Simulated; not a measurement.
# Zone-centre vibrations of LuCuS₂

LuCuS₂, trigonal, space group P3m1 (No. 156), a = 3.799 Å and c = 5.989 Å. The modes were computed with PBEsol by linear response, at the computed lattice constants. Each line is drawn with a width of 10 cm⁻¹, chosen for the plot; the lines are those of transverse modes, and the longitudinal ones of polar modes lie higher.

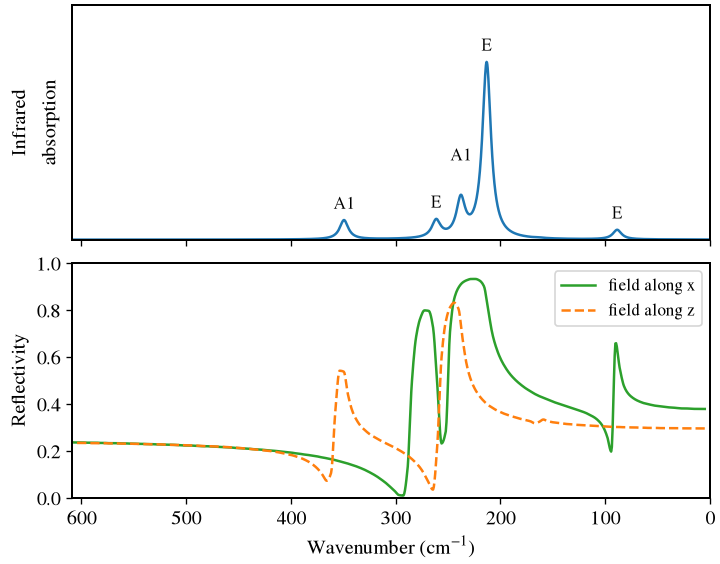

**At which wavenumber is the strongest infrared line?** 213.2 cm⁻¹.

**How many lines does the infrared spectrum show, counting those above 3 % of the strongest?** Five, although there are 9 optical modes at the zone centre.

With the field along x more than 80 % of the light is reflected from about 210 to 245 cm⁻¹: the reststrahlen band. The reflectivity treats each mode as an oscillator whose damping is assumed to be 2 % of its frequency.

The run says nothing on whether this crystal structure is the stable one.

Run time: 1.9 min on 2 threads of AMD EPYC 9R45 (Zen 5), shared host (DFPT phonons, PBEsol, LuCuS2, 4 atoms, k-mesh 9×9×6, cutoff 420 eV).
